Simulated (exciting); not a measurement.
Consider Al2O3 (Corundum), space group R-3c.

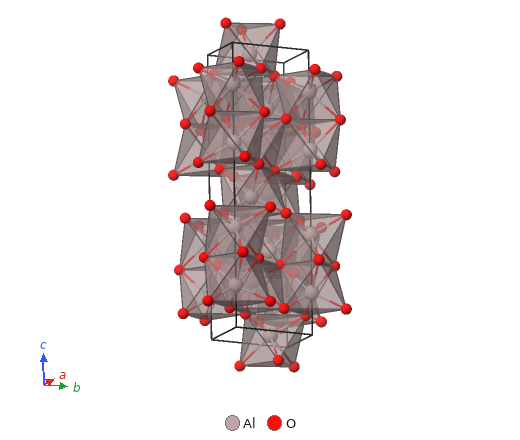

The structure (aluminium light grey, oxygen red). Some periodic images of atoms are drawn too.

```xyz
10
Lattice="2.3803 1.3742 4.3319 -2.3803 1.3742 4.3319 0.0000 -2.7485 4.3319" Properties=species:S:1:pos:R:3 pbc="T T T"
Al    0.0000    0.0000   11.0743
Al    0.0000    0.0000    8.4191
Al    0.0000    0.0000    1.9213
Al    0.0000    0.0000    4.5765
O    -1.6503   -0.1099    5.4148
O     0.7300    1.4841    5.4148
O     0.9203   -1.3742    5.4148
O     1.6503    0.1099    7.5808
O    -0.7300   -1.4841    7.5808
O    -0.9203    1.3742    7.5808
```

Absorber: atom 1, with 3 O at 1.85 Å and 3 O at 1.97 Å (distorted octahedral, site symmetry 3). Method: exciting, all-electron LAPW+lo, PBE, exchange and screened direct term (singlet BSE), 3×3×3 shifted k points, 30 conduction bands, |G+q| up to 3 bohr⁻¹, full RPA screening with nempty = 58, Lorentzian half width 0.45 eV.

Question: Predict the Al K near-edge structure at this level.

Bound core exciton? Undecided on this mesh: the first bright state (over 5 % of the brightest) lies at 0.29 eV from the Kohn–Sham onset and at -0.16 eV from the lowest bare transition of its own mesh; weaker or dark states reach down to -1.68 eV. Maxima (height): 1.2 eV (1.00), 5.2 eV (0.43) and 9.3 eV (0.18).

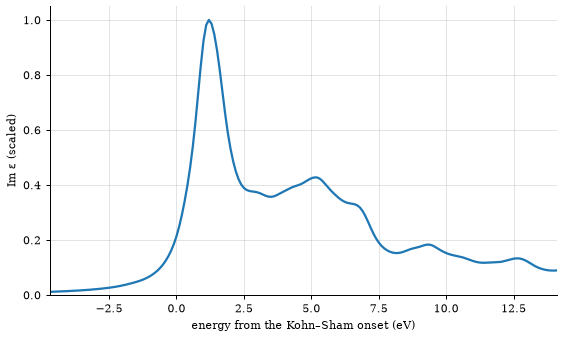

Energy from the Kohn–Sham onset, core level to the lowest empty state found on the meshes used; Im ε in relative units.

A mesh of 27 points doesn't converge binding energies, and fine structure above the first lines is partly noise of the mesh. The kernel cutoff is low for a compact core orbital, so the effect of exchange is a lower bound. The zero comes from the unshifted 3×3×3 ground-state mesh; it is exact only where the band minimum lies on that mesh. The Kohn–Sham onset, 1509 eV, is no photon energy (tabulated edge of the element: 1559 eV): the scale needs a rigid shift. No quasiparticle correction widens the gap or stretches the bands. Vibrations and energy-dependent lifetimes are left out. The structure is a published determination, not relaxed.

Measured cost of this study's runs, whether or not they are used above (exciting, PBE, LAPW, Al2O3, 10 atoms, k-mesh 3×3×3), all on 4 MPI ranks of Arm Neoverse V2, shared host:

| run | empty bands | runs | wall time |
| --- | --- | --- | --- |
| SCF | – | 2 | 78 s to 1.9 min each |
| core-level BSE | 30 | 1 | 11 min |

Each time is that of one step. Some steps read the files of earlier runs, which need not all be listed here.

[Banner, clock and machine lines of the logs are left out without a mark of their own.]

[Logs are printed without paths, hosts, clocks, repeated set-up lines and the standing remarks that a program may print on its own settings, such as how far it seeks lower states.]

[Hosts, paths, dates, database ids (printed as entryN), source tags and the programs' standing remarks are cut or masked in the printed files.]
